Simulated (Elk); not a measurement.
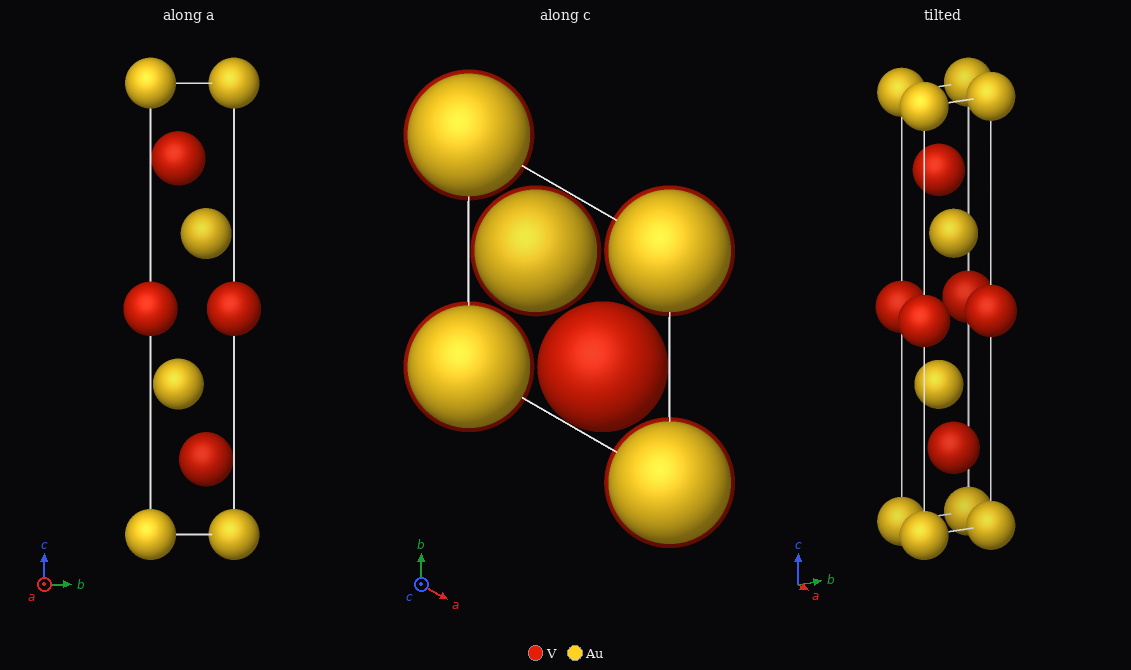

Spheres-only representation of a periodic structure, projected along the a axis, along the c axis and slightly off an axis. Atoms at the boundary of the conventional unit cell (the box) are drawn once for each face, edge or corner they touch. Cell: a = 2.864 Å, b = 2.864 Å, c = 13.418 Å, α = 90.00°, β = 90.00°, γ = 120.00°.

- The material is VAu.
- The symmetry is that of R-3m (No. 166), on a rhombohedral (trigonal R) lattice.
- Counting shared atoms by their share gives 3 V, 3 Au, or 6 atoms.
- V is coordinated by six V and six Au in a cuboctahedral arrangement (about 2.9 Å to V, 2.8 Å to Au). The coordination shell of Au holds six V and six Au in a cuboctahedral arrangement (about 2.8 Å to V, 2.9 Å to Au).

Origin of the cell: a structure listed in the Materials Project. The cell was then strained or its atoms displaced on purpose. It was run through Elk as a DFT input.

Cost: the Elk run behind this (2 atoms in its input) took 5.3 min of wall time on one thread (processor not recorded). Command: `OMP_NUM_THREADS=1 elk`.
